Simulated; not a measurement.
# C_O (0) in a 54-atom cell of MgO (Fm-3m)

How does the lattice of MgO (Fm-3m) respond to C_O at charge 0, and which states lie at the filling edge? The model is a cell of 54 host atoms with 1 O taken out and 1 C put in.

Calculated with an electronic-structure code; plane-wave PAW DFT, r2SCAN; relaxation and single points of a defect supercell.

## (1) The structure

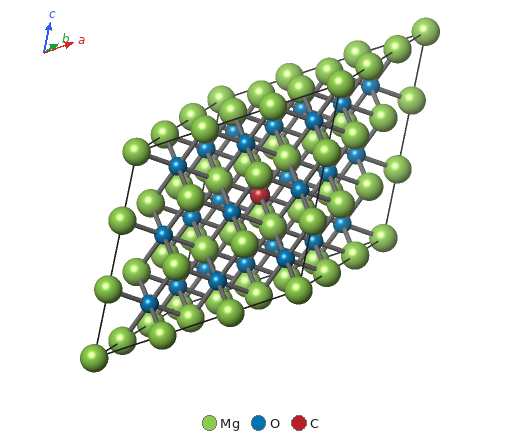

The cell as given, slightly off an axis (magnesium green, oxygen blue, carbon red). Bonds to atoms that aren't drawn are left out. Some periodic images of atoms are drawn too.

The cell holds 54 atoms: 27 Mg, 26 O and 1 C. Its edges and angles: a = 8.925 Å, b = 8.925 Å, c = 8.925 Å, α = 60.0°, β = 60.0°, γ = 60.0°. It derives from MgO (space group Fm-3m). Nearest the centre at fractional (0.500, 0.500, 0.500): C28 at 0.00 Å, Mg51 at 2.10 Å, Mg47 at 2.10 Å, Mg35 at 2.10 Å, Mg45 at 2.10 Å, Mg29 at 2.10 Å, Mg33 at 2.10 Å, O30 at 2.98 Å.

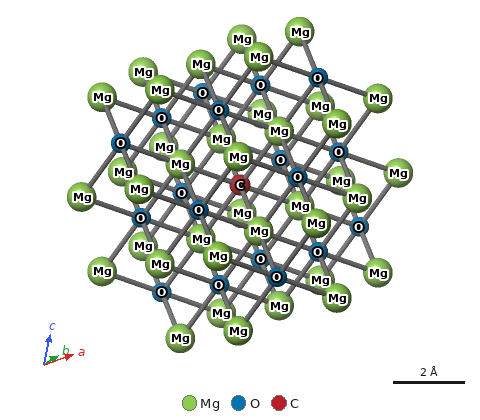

The atoms within 5 Å of the centre.

Coordinates:

```xyz
54
Lattice="0.0000 6.3112 6.3112 6.3112 0.0000 6.3112 6.3112 6.3112 0.0000" Properties=species:S:1:pos:R:3 pbc="T T T"
Mg    0.0000    0.0000    0.0000
O     2.1037    2.1037    2.1037
Mg    2.1037    2.1037    0.0000
O     4.2075    4.2075    2.1037
Mg    4.2075    4.2075    0.0000
O     6.3112    6.3112    2.1037
Mg    2.1037    0.0000    2.1037
O     4.2075    2.1037    4.2075
Mg    4.2075    2.1037    2.1037
O     6.3112    4.2075    4.2075
Mg    6.3112    4.2075    2.1037
O     8.4150    6.3112    4.2075
Mg    4.2075    0.0000    4.2075
O     6.3112    2.1037    6.3112
Mg    6.3112    2.1037    4.2075
O     8.4150    4.2075    6.3112
Mg    8.4150    4.2075    4.2075
O    10.5187    6.3112    6.3112
Mg    0.0000    2.1037    2.1037
O     2.1037    4.2075    4.2075
Mg    2.1037    4.2075    2.1037
O     4.2075    6.3112    4.2075
Mg    4.2075    6.3112    2.1037
O     6.3112    8.4150    4.2075
Mg    2.1037    2.1037    4.2075
O     4.2075    4.2075    6.3112
Mg    4.2075    4.2075    4.2075
C     6.3112    6.3112    6.3112
Mg    6.3112    6.3112    4.2075
O     8.4150    8.4150    6.3112
Mg    4.2075    2.1037    6.3112
O     6.3112    4.2075    8.4150
Mg    6.3112    4.2075    6.3112
O     8.4150    6.3112    8.4150
Mg    8.4150    6.3112    6.3112
O    10.5187    8.4150    8.4150
Mg    0.0000    4.2075    4.2075
O     2.1037    6.3112    6.3112
Mg    2.1037    6.3112    4.2075
O     4.2075    8.4150    6.3112
Mg    4.2075    8.4150    4.2075
O     6.3112   10.5187    6.3112
Mg    2.1037    4.2075    6.3112
O     4.2075    6.3112    8.4150
Mg    4.2075    6.3112    6.3112
O     6.3112    8.4150    8.4150
Mg    6.3112    8.4150    6.3112
O     8.4150   10.5187    8.4150
Mg    4.2075    4.2075    8.4150
O     6.3112    6.3112   10.5187
Mg    6.3112    6.3112    8.4150
O     8.4150    8.4150   10.5187
Mg    8.4150    8.4150    8.4150
O    10.5187   10.5187   10.5187
```

The host's dielectric constants go in as inputs: 3.24 for the electrons alone, 10.37 with the ions, from a response run on this crystal (DFPT, PBEsol) at that run's own cell.

The cell's shortest repeat is 8.9 Å.

The run is spin-polarised, with the moment locked to 2 μB.

## (2) Relaxing the atoms, r2SCAN

Each atom starts 0.05 Å or so off its site in a random direction: a symmetric start keeps its symmetry, and would miss off-centre moves and Jahn–Teller distortions. Forces are taken at one point at (¼, ¼, ¼). The moment is locked at 2 μB to get this spin state; other moments, where tried, are runs of their own.

The input, q0_M2.relax/input.yaml:

```yaml
crystal:
  lattice:
    - [0.0, 2.10374764, 2.10374764]
    - [2.10374764, 0.0, 2.10374764]
    - [2.10374764, 2.10374764, 0.0]
  atoms:
    - { symbol: Mg, position: [0.0, 0.0, 0.0] }
    - { symbol: O, position: [0.5, 0.5, 0.5] }
  supercell: [3, 3, 3]
  defects: [{ substitution: { at: 27, symbol: C } }]
basis:
  ecutwfc: 500
  xc_grid: 2
hamiltonian:
  xc: r2scan
  pseudopotentials: { kind: paw, paw: { folder: soft_1 } }
kpoints:
  mp_grid: { grid: [1, 1, 1], shift: [0.25, 0.25, 0.25] }
magnetization:
  spin_polarized: true
  initial_magnetization: 2
  spin_locking: { lock_magnetization: hard }
scf:
  occupations: { method: fixed }
  max_iter: 80
output:
  forces: true
  charged_corrections: { epsilon: 3.24, static_epsilon: 10.37 }
relax:
  f_tol: 0.02
  max_steps: 80
  random_displacement: { amplitude: 0.05, seed: 6732 }
checkpoint:
  write: "../q0_M2.relax.run"
  compress: false
  write_wavefunctions: true
  write_every: 100000
```

Command:

```sh
dft run input.yaml --threads 4 --pin off --max-ram 15073MiB --backend cpu --events-out ev --progress --plain --runs-dir out
```

Numbers of over 12 decimals in the logs are rounded to 6 here.

Log:

```text
[... repeated set-up lines and file paths are left out, and long positions are rounded to six places ...]
Warning: This run holds its total moment fixed (magnetization.spin_locking.lock_magnetization: hard) and mixes its density by anderson or broyden (scf.mixing.algorithm, typed or taken by auto). [...]
Engine: dft, aarch64-unknown-linux-gnu
Pseudopotentials: kind: paw
Pseudopotential: Mg, paw, valence charge 10, recommended cutoff 500 eV (meta_gga), soft_1/Mg.paw
Pseudopotential: O, paw, valence charge 6, recommended cutoff 500 eV (meta_gga), soft_1/O.paw
Pseudopotential: C, paw, valence charge 4, recommended cutoff 500 eV (meta_gga), soft_1/C.paw
Functional definition: r2SCAN
  parameter k0 = 0.174
  parameter k1 = 0.065
  parameter a1 = 4.9479
  exchange = r2scan_x(k0 = k0, k1 = k1, a1 = a1)
  correlation = r2scan_c
Crystal: 54 atoms, lattice volume = 502.776 Å³
Basis set: ecut = 500 eV, 12675 PW (Γ), exchange–correlation on 144×144×144 points (8 copies of the dense FFT grid, shifted against one another)
Bands: 270, of which v1, the nominal top of the filled ones, is band 215 counted from 1 (214 counted from 0)
Symmetry: 1 space group operations
k-points: 1
Non-local potential: Mg, projectors of the file, l = 0: 3, l = 1: 2, l = 2: 1
Non-local potential: O, projectors of the file, l = 0: 2, l = 1: 2, l = 2: 1
Non-local potential: C, projectors of the file, l = 0: 2, l = 1: 2, l = 2: 1
PAW form: soft (Blöchl's): semilocal exchange-correlation on the pseudo side does not see the compensation charge
PAW frozen core: Mg, regenerated for the run's functional (the file was generated under x = pbe(κ = 0.804, μ = 0.219515), c = pbe(β = 0.066725))
PAW frozen core: O, regenerated for the run's functional (the file was generated under x = pbe(κ = 0.804, μ = 0.219515), c = pbe(β = 0.066725))
PAW frozen core: C, regenerated for the run's functional (the file was generated under x = pbe(κ = 0.804, μ = 0.219515), c = pbe(β = 0.066725))
PAW one-centre angular grid: Mg, 302 points (default); XC on 224 Gauss nodes
PAW one-centre angular grid: O, 302 points (default); XC on 160 Gauss nodes
PAW one-centre angular grid: C, 302 points (default); XC on 219 of its mesh's 2255 points in the sphere
Initial density: superposition of atomic densities (chi_scale 0.1, normalization cell, long waves kept (reshape's long-wave potential 0.31 eV rms))
Starting moments: Σ|m| = 2 μB on 54 of 54 sites
Initial wavefunctions: pseudopotential atomic-orbital guess
Functional: x = r2scan, c = r2scan; τ floored in thin density (d = 2e-4 eV/Å³)
SCF iter   1: F=—  HF=-67123.155607 eV  |F-HF|=—  |Δ(HF+E_count)|=         —  Δρ=5.15e-2 (↑4.38e-2 ↓5.15e-2)  dr2=5.97e1  dr2_τ=7.50e-1  dr2_m=2.86e-1  M=2.000 μB ∫|m|=2.061 μB  β_m=1.20  ethr=3.10e-3  ⟨swp⟩=6.0  Hψ=1554  notcnv=0  defer=104
preconditioner: auto → Resta (q_TF=auto, 2.658 Å⁻¹)  ε∞=3.1  [insulator: Δε(μ)=0.286 eV  Ē_g=16.805 eV  n_scr=168 (ndim 8)  ℏωp=24.2 eV  f_vac=0.000  ε∞_Penn≈3.1]
spin=Collinear: Resta preconditioning applied to the charge; magnetization (m = ρ↑ − ρ↓) channel mixes plain (no charge-response kernel on spin).
SCF iter   2: F=—  HF=-67121.689085 eV  |F-HF|=—  |Δ(HF+E_count)|=    1.47e0  Δρ=3.23e-2 (↑3.09e-2 ↓3.23e-2)  dr2=1.07e1  dr2_τ=3.23e-1  dr2_m=9.35e-1  M=2.000 μB ∫|m|=2.453 μB  β_m=1.20  ethr=3.10e-3  ⟨swp⟩=4.0  Hψ=1019  notcnv=0  defer=103  κ⁻¹=1.0e0(r=1)
SCF iter   3: F=—  HF=-67125.048456 eV  |F-HF|=—  |Δ(HF+E_count)|=    3.36e0  Δρ=1.98e-2 (↑1.93e-2 ↓1.98e-2)  dr2=4.79e0  dr2_τ=5.27e-2  dr2_m=3.64e-2  M=2.000 μB ∫|m|=2.346 μB  β_m=1.20  ethr=2.49e-3  ⟨swp⟩=2.5  Hψ=747  notcnv=0  defer=106  κ⁻¹=7.9e-2(r=2)
SCF iter   4: F=—  HF=-67126.932096 eV  |F-HF|=—  |Δ(HF+E_count)|=    1.88e0  Δρ=1.13e-2 (↑1.13e-2 ↓1.08e-2)  dr2=1.54e0  dr2_τ=2.64e-2  dr2_m=1.27e-2  M=2.000 μB ∫|m|=2.232 μB  β_m=1.20  ethr=1.11e-3  ⟨swp⟩=2.5  Hψ=849  notcnv=0  defer=106  κ⁻¹=2.1e-2(r=3)
SCF iter   5: F=—  HF=-67128.040395 eV  |F-HF|=—  |Δ(HF+E_count)|=    1.11e0  Δρ=3.85e-3 (↑3.70e-3 ↓3.85e-3)  dr2=1.25e-1  dr2_τ=3.50e-3  dr2_m=4.00e-3  M=2.000 μB ∫|m|=2.183 μB  β_m=1.20  ethr=3.59e-4  ⟨swp⟩=2.0  Hψ=813  notcnv=0  defer=106  κ⁻¹=2.9e-3(r=4)
SCF iter   6: F=—  HF=-67128.119800 eV  |F-HF|=—  |Δ(HF+E_count)|=   7.94e-2  Δρ=2.20e-3 (↑2.08e-3 ↓2.20e-3)  dr2=3.83e-2  dr2_τ=7.99e-4  dr2_m=1.88e-4  M=2.000 μB ∫|m|=2.170 μB  β_m=1.20  ethr=2.91e-5  ⟨swp⟩=2.0  Hψ=678  notcnv=0  defer=106  κ⁻¹=4.6e-4(r=5)
SCF iter   7: F=—  HF=-67128.137848 eV  |F-HF|=—  |Δ(HF+E_count)|=   1.80e-2  Δρ=7.42e-4 (↑7.20e-4 ↓7.42e-4)  dr2=5.24e-3  dr2_τ=8.59e-5  dr2_m=1.39e-4  M=2.000 μB ∫|m|=2.165 μB  β_m=1.20  ethr=8.92e-6  ⟨swp⟩=2.5  Hψ=877  notcnv=0  defer=106  κ⁻¹=6.5e-5(r=6)
SCF iter   8: F=—  HF=-67128.142784 eV  |F-HF|=—  |Δ(HF+E_count)|=   4.94e-3  Δρ=4.89e-4 (↑3.75e-4 ↓4.89e-4)  dr2=2.05e-3  dr2_τ=2.59e-5  dr2_m=3.99e-5  M=2.000 μB ∫|m|=2.164 μB  β_m=1.20  ethr=1.22e-6  ⟨swp⟩=2.0  Hψ=672  notcnv=0  defer=106  κ⁻¹=1.5e-5(r=7)
SCF iter   9: F=—  HF=-67128.145050 eV  |F-HF|=—  |Δ(HF+E_count)|=   2.27e-3  Δρ=3.36e-4 (↑2.24e-4 ↓3.36e-4)  dr2=1.07e-3  dr2_τ=4.74e-6  dr2_m=2.07e-5  M=2.000 μB ∫|m|=2.164 μB  β_m=1.20  ethr=4.77e-7  ⟨swp⟩=2.0  Hψ=609  notcnv=0  defer=106  κ⁻¹=1.2e-6(r=8)
SCF iter  10: F=—  HF=-67128.145376 eV  |F-HF|=—  |Δ(HF+E_count)|=   3.26e-4  Δρ=2.63e-4 (↑1.71e-4 ↓2.63e-4)  dr2=7.17e-4  dr2_τ=1.10e-6  dr2_m=1.37e-5  M=2.000 μB ∫|m|=2.163 μB  β_m=1.20  ethr=2.48e-7  ⟨swp⟩=3.0  Hψ=682  notcnv=0  defer=106  κ⁻¹=7.2e-6(r=8)
SCF iter  11: F=—  HF=-67128.145348 eV  |F-HF|=—  |Δ(HF+E_count)|=   2.73e-5  Δρ=1.78e-4 (↑1.37e-4 ↓1.78e-4)  dr2=3.40e-4  dr2_τ=2.45e-6  dr2_m=4.16e-6  M=2.000 μB ∫|m|=2.163 μB  β_m=1.20  ethr=1.67e-7  ⟨swp⟩=3.0  Hψ=1005  notcnv=0  defer=106  κ⁻¹=7.2e-6(r=8)
SCF iter  12: F=—  HF=-67128.145425 eV  |F-HF|=—  |Δ(HF+E_count)|=   7.65e-5  Δρ=8.76e-5 (↑7.92e-5 ↓8.76e-5)  dr2=8.43e-5  dr2_τ=1.37e-6  dr2_m=1.13e-6  M=2.000 μB ∫|m|=2.162 μB  β_m=1.20  ethr=7.90e-8  ⟨swp⟩=3.0  Hψ=1000  notcnv=0  defer=106  κ⁻¹=6.1e-6(r=8)
SCF iter  13: F=—  HF=-67128.145483 eV  |F-HF|=—  |Δ(HF+E_count)|=   5.81e-5  Δρ=3.18e-5 (↑3.18e-5 ↓3.09e-5)  dr2=1.10e-5  dr2_τ=2.45e-7  dr2_m=2.22e-7  M=2.000 μB ∫|m|=2.162 μB  β_m=1.20  ethr=1.96e-8  ⟨swp⟩=3.0  Hψ=1036  notcnv=0  defer=106  κ⁻¹=1.1e-4(r=8)
SCF iter  14: F=-67128.145498 eV  HF=-67128.145493 eV  |F-HF|=4.91e-6  |Δ(HF+E_count)|=   1.00e-5  Δρ=1.77e-5 (↑1.55e-5 ↓1.77e-5)  dr2=2.25e-6  dr2_τ=5.80e-8  dr2_m=7.35e-8  M=2.000 μB ∫|m|=2.162 μB  ethr=2.33e-9  ⟨swp⟩=3.5  Hψ=1409  notcnv=0
SCF 1 converged in 14 iterations: F = -67128.145498 eV  dr2 = 2.25e-6
[...]
SCF iter   2: F=—  HF=-67129.378636 eV  |F-HF|=—  |Δ(HF+E_count)|=   4.84e-3  Δρ=1.38e-3 (↑1.38e-3 ↓1.33e-3)  dr2=1.51e-2  dr2_τ=4.24e-4  dr2_m=1.37e-5  M=2.000 μB ∫|m|=2.172 μB  β_m=1.20  ethr=6.68e-6  ⟨swp⟩=2.0  Hψ=892  notcnv=0  defer=106  κ⁻¹=1.0e0(r=1)
SCF iter   3: F=—  HF=-67129.384639 eV  |F-HF|=—  |Δ(HF+E_count)|=   6.00e-3  Δρ=6.97e-4 (↑6.40e-4 ↓6.97e-4)  dr2=3.86e-3  dr2_τ=1.05e-4  dr2_m=1.74e-5  M=2.000 μB ∫|m|=2.171 μB  β_m=1.20  ethr=3.52e-6  ⟨swp⟩=2.0  Hψ=834  notcnv=0  defer=106  κ⁻¹=6.7e-2(r=2)
SCF iter   4: F=—  HF=-67129.387702 eV  |F-HF|=—  |Δ(HF+E_count)|=   3.06e-3  Δρ=1.58e-4 (↑1.40e-4 ↓1.58e-4)  dr2=2.39e-4  dr2_τ=3.53e-6  dr2_m=5.42e-6  M=2.000 μB ∫|m|=2.170 μB  β_m=1.20  ethr=8.97e-7  ⟨swp⟩=2.0  Hψ=848  notcnv=0  defer=106  κ⁻¹=3.7e-3(r=3)
SCF iter   5: F=—  HF=-67129.387888 eV  |F-HF|=—  |Δ(HF+E_count)|=   1.86e-4  Δρ=9.20e-5 (↑9.20e-5 ↓6.88e-5)  dr2=5.85e-5  dr2_τ=9.27e-7  dr2_m=1.91e-6  M=2.000 μB ∫|m|=2.170 μB  β_m=1.20  ethr=5.55e-8  ⟨swp⟩=2.0  Hψ=830  notcnv=0  defer=98  κ⁻¹=1.1e-3(r=4)
SCF iter   6: F=—  HF=-67129.388489 eV  |F-HF|=—  |Δ(HF+E_count)|=   6.01e-4  Δρ=5.27e-5 (↑4.73e-5 ↓5.27e-5)  dr2=2.30e-5  dr2_τ=4.05e-7  dr2_m=8.62e-8  M=2.000 μB ∫|m|=2.170 μB  β_m=1.20  ethr=1.36e-8  ⟨swp⟩=2.0  Hψ=717  notcnv=0  defer=98  κ⁻¹=7.9e-5(r=5)
SCF iter   7: F=—  HF=-67129.388501 eV  |F-HF|=—  |Δ(HF+E_count)|=   1.22e-5  Δρ=9.66e-6 (↑9.66e-6 ↓9.14e-6)  dr2=1.06e-6  dr2_τ=2.73e-8  dr2_m=4.40e-8  M=2.000 μB ∫|m|=2.170 μB  β_m=1.20  ethr=5.35e-9  ⟨swp⟩=2.0  Hψ=691  notcnv=0  defer=98  κ⁻¹=1.5e-5(r=6)
SCF iter   8: F=—  HF=-67129.388502 eV  |F-HF|=—  |Δ(HF+E_count)|=   7.42e-7  Δρ=5.79e-6 (↑5.47e-6 ↓5.79e-6)  dr2=2.54e-7  dr2_τ=4.22e-9  dr2_m=2.90e-9  M=2.000 μB ∫|m|=2.170 μB  β_m=1.20  ethr=2.48e-10  ⟨swp⟩=2.0  Hψ=761  notcnv=0  defer=98  κ⁻¹=1.6e-6(r=7)
SCF iter   9: F=—  HF=-67129.388502 eV  |F-HF|=—  |Δ(HF+E_count)|=   3.68e-7  Δρ=4.00e-6 (↑3.28e-6 ↓4.00e-6)  dr2=1.15e-7  dr2_τ=1.45e-9  dr2_m=1.49e-9  M=2.000 μB ∫|m|=2.170 μB  β_m=1.20  ethr=2.33e-11  ⟨swp⟩=4.0  Hψ=1382  notcnv=0  κ⁻¹=4.6e-7(r=8)
SCF iter  10: F=-67129.388502 eV  HF=-67129.388502 eV  |F-HF|=1.64e-9  |Δ(HF+E_count)|=   1.76e-7  Δρ=1.84e-6 (↑1.50e-6 ↓1.84e-6)  dr2=3.69e-8  dr2_τ=1.99e-10  dr2_m=3.95e-10  M=2.000 μB ∫|m|=2.170 μB  ethr=2.33e-11  ⟨swp⟩=4.0  Hψ=1542  notcnv=0
SCF 7 converged in 10 iterations: F = -67129.388502 eV  dr2 = 3.69e-8
relax step   7: F+E_penalty+E_count = -67129.38850217 eV  Δ(F+E_penalty+E_count) = -3.705e-3 eV  max|allowed force component| = 9.932e-3 eV/Å  Δτ_max = 0.0084 Å  (10 SCF iters, accepted)
NSCF: frozen V_eff on 1 k-points
the band table was solved once a step of the walk had ended and its energy, with any forces and stress, was formed, with the checks that follow a solve (2278 applications of the Hamiltonian). They found nothing against the state; [...]
iter 1 solved again at ethr=8.58e-12 eV; its pass at ethr=3.10e-3 eV (dr2=3.69e-8 eV) is discarded
SCF iter   1: F=—  HF=-67129.388502 eV  |F-HF|=—  |Δ(HF+E_count)|=         —  Δρ=1.84e-6 (↑1.50e-6 ↓1.84e-6)  dr2=3.70e-8  dr2_τ=1.99e-10  dr2_m=3.94e-10  M=2.000 μB ∫|m|=2.170 μB  β_m=1.20  ethr=8.58e-12  ⟨swp⟩=1.0  Hψ=1502  notcnv=0
SCF iter   2: F=-67129.388502 eV  HF=-67129.388502 eV  |F-HF|=1.37e-9  |Δ(HF+E_count)|=   2.59e-9  Δρ=1.50e-6 (↑1.20e-6 ↓1.50e-6)  dr2=2.50e-8  dr2_τ=9.92e-11  dr2_m=1.34e-10  M=2.000 μB ∫|m|=2.170 μB  ethr=8.58e-12  ⟨swp⟩=3.0  Hψ=1133  notcnv=0
SCF 8 converged in 2 iterations: F = -67129.388502 eV  dr2 = 2.50e-8
NSCF: frozen V_eff on 1 k-points
the band table was solved once a step of the walk had ended and its energy, with any forces and stress, was formed, with the checks that follow a solve (1577 applications of the Hamiltonian). They found nothing against the state; [...]
SCF converged after 2 iterations
Stability not checked: this state was not tested for a lower state beside it, because the mixer in use, unlike msr1, does not test its closes by its own steps (another_mixer; see scf.mixing.algorithm and scf.lower_state_search)
Magnetization: 2.0000 μB (216.0000 up, 214.0000 down)
Absolute magnetization: 2.1612 μB (∫|ρ↑−ρ↓|, with the PAW one-centre terms)
Spin contamination: 0.0101 ħ² per cell (⟨S²⟩ above its minimum at these occupations)
Per-site moments (μB) at R_I (Å): [(-1.998427520141451e-5, 0.863881), (-0.000864505, 0.865727), (9.196276266300889e-5, 0.863999), [... 51 left out ...]
Free energy (F): -67129.388502 eV
Harris-Foulkes:  -67129.388502 eV  (|F-HF|=1.37e-9)
Internal energy: -67129.388502 eV  (E = F + TS)
E sigma→0 (E₀):  -67129.388502 eV
Fermi energy:    9.637296 (↑ 9.115446, ↓ 9.637296) eV
--- Per-component energies (eV) ---
  E_band       = -8417.371531
  E_kinetic    = 6523.790215
  E_local      = -45700.932996  (includes V_loc(G=0)·N_el)
  E_nonlocal   = 6633.703573
  E_hartree    = 15214.604415
  E_xc         = -2640.709303
  E_vxc        = -3799.820909  (∫ρ·V_xc dr)
  E_paw        = -12604.574530  (= ΣΔE_a)
  E_vpaw       = -2744.687472  (= ΣTr[D̂ρ^β])
  E_aug_tail   = 0.007305  (compensation charges beyond the density's cutoff)
  E_vtau       = 241.360249  (kinetic-family band-sum trace: ∫τ·v_τ [+ j·A + Jᵃ·Aᵃ] dr)
  E_ewald      = -34553.714320
  E_core_change = -1.562861  (= ΣΔE_core)
  E_smearing   = -0.000000  (= −TS)
  E_closure    = 0.000000  (closes the sum)
  Σ components = -67129.388502   (vs F -67129.388502, Δ=0.00e0)
--- Forces (eV/Å), atoms counted from 1 ---
  atom   1  Mg     0.00246157     0.00277070     0.00287092
  atom   2  O      0.00187355     0.00060282    -0.00016158
  [... 9 atoms left out ...]
  atom  12  O      0.00278183     0.00303653     0.00068294
  [... 15 atoms left out ...]
  atom  28  C     -0.00391624     0.00163016    -0.00276213
  atom  29  Mg    -0.00167483    -0.00430985     0.00484580
  atom  30  O      0.00129652    -0.00221662     0.00095768
  [... 1 atom left out ...]
  atom  32  O      0.00089646     0.00080395     0.00188500
  atom  33  Mg    -0.00806297     0.00118606    -0.00092586
  [... 1 atom left out ...]
  atom  35  Mg    -0.00240362     0.00599149    -0.00201303
  [... 9 atoms left out ...]
  atom  45  Mg     0.00176685    -0.00601750     0.00045140
  [... 1 atom left out ...]
  atom  47  Mg     0.00077932    -0.00709084    -0.00041394
  [... 3 atoms left out ...]
  atom  51  Mg     0.00041616     0.00082003    -0.00738588
  [... 3 atoms left out ...]
  max |Σ_I F_I| component: 3.90e-2 eV/Å
--- Band table (eV) ---
  k-point 0 ↑: bands = ["-67.2560", "-67.2543", "-67.2539", "-67.2531", [... 262 left out ...] "21.2522", "21.4088", "21.4288", "21.4294"]
  k-point 0 ↓: bands = ["-67.2561", "-67.2544", "-67.2540", "-67.2532", [... 262 left out ...] "21.3131", "21.4329", "21.4683", "21.5064"]
--- Relaxed structure (7 steps of the walk, 5 accepted, 0 SCFs on fresh bases) ---
  F+E_penalty+E_count = -67129.38850217 eV   max|allowed force component| = 9.932e-3 eV/Å
  atoms:
    - { symbol: Mg, position: [0.000452, -0.000826, -0.000133] }
    - { symbol: O, position: [0.166820, 0.165547, 0.166183] }
    [... 9 atoms left out ...]
    - { symbol: O, position: [0.167188, 0.499217, 0.833122] }
    [... 15 atoms left out ...]
    - { symbol: C, position: [0.500455, 0.499273, 0.499852] }
    - { symbol: Mg, position: [0.328787, 0.327431, 0.666535] }
    - { symbol: O, position: [0.501014, 0.499716, 0.837645] }
    [... 1 atom left out ...]
    - { symbol: O, position: [0.500448, 0.832529, 0.166579] }
    - { symbol: Mg, position: [0.328703, 0.665895, 0.328172] }
    [... 1 atom left out ...]
    - { symbol: Mg, position: [0.333870, 0.671011, 0.671485] }
    [... 9 atoms left out ...]
    - { symbol: Mg, position: [0.667079, 0.327454, 0.328221] }
    [... 1 atom left out ...]
    - { symbol: Mg, position: [0.672236, 0.332580, 0.671613] }
    [... 3 atoms left out ...]
    - { symbol: Mg, position: [0.672206, 0.670996, 0.333208] }
    [... 3 atoms left out ...]
```

The job ended after 3.7 min (4 threads of Arm Neoverse V1, shared host; peak memory 2.4 GiB; 15 min of CPU time).

(Continued in part 2 of 2.)

[Logs are printed without paths, hosts, clocks, repeated set-up lines and the standing remarks that a program may print on its own settings, such as how far it seeks lower states.]

[Hosts, paths, dates, database ids (printed as entryN), source tags and the programs' standing remarks are cut or masked in the printed files.]

[A defect's name tells the site on which it was built; relaxed atoms can leave that site.]

[For some hosts the program warned that the k-mesh of the response run may be too coarse for force constants and the static dielectric constant; such warnings are not shown here.]
